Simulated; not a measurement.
# Real and imaginary parts of ε for RbScS₂

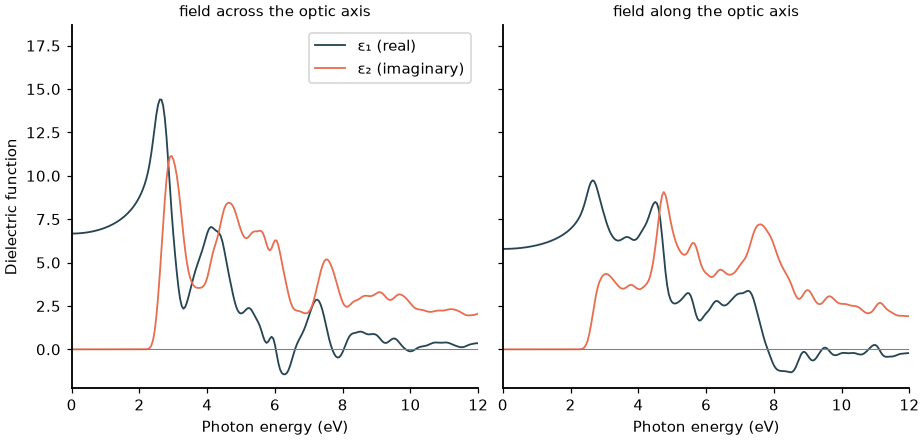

RbScS₂ (space group R3̄m, No. 166), a = 3.830 Å and c = 22.656 Å. The run used PBE, for independent particles, on a mesh of 14 × 14 × 14 k-points, with Gaussian lines of 0.25 eV full width.

The curve of ε₁ starts from ε∞ = 6.67 with the field across the optic axis, which gives a refractive index of 2.58 for light well below the gap. ε₂ is largest at 3.0 eV, where it reaches 11.1, with further clear peaks at 4.6, 7.5 and 9.1 eV. ε₁ first turns negative at 6.0 eV. With the field along the optic axis, ε₁ starts from 5.79 (an index of 2.41). ε₂ is largest at 4.8 eV, where it reaches 9.06, with further clear peaks at 3.0, 5.6 and 7.6 eV. ε₁ first turns negative at 7.8 eV. The smallest vertical gap on the mesh is 2.48 eV.

Excitons are missing, so measured absorption is stronger near its onset. Local fields are left out too. The smallest gap of all, 1.77 eV on the mesh, is indirect; the weak absorption that sets in there needs phonons and is missing here. PBE as a rule gives too small gaps, so direct absorption probably starts at a higher energy in the real crystal.

Values given without a source come from calculations.

Cost of the run (SCF and optical response, PBE, RbScS2, 4 atoms, k-mesh 7×7×7, cutoff 420 eV, dense mesh 14×14×14): 75 s of wall time on 4 threads of Arm Neoverse V2, shared host.
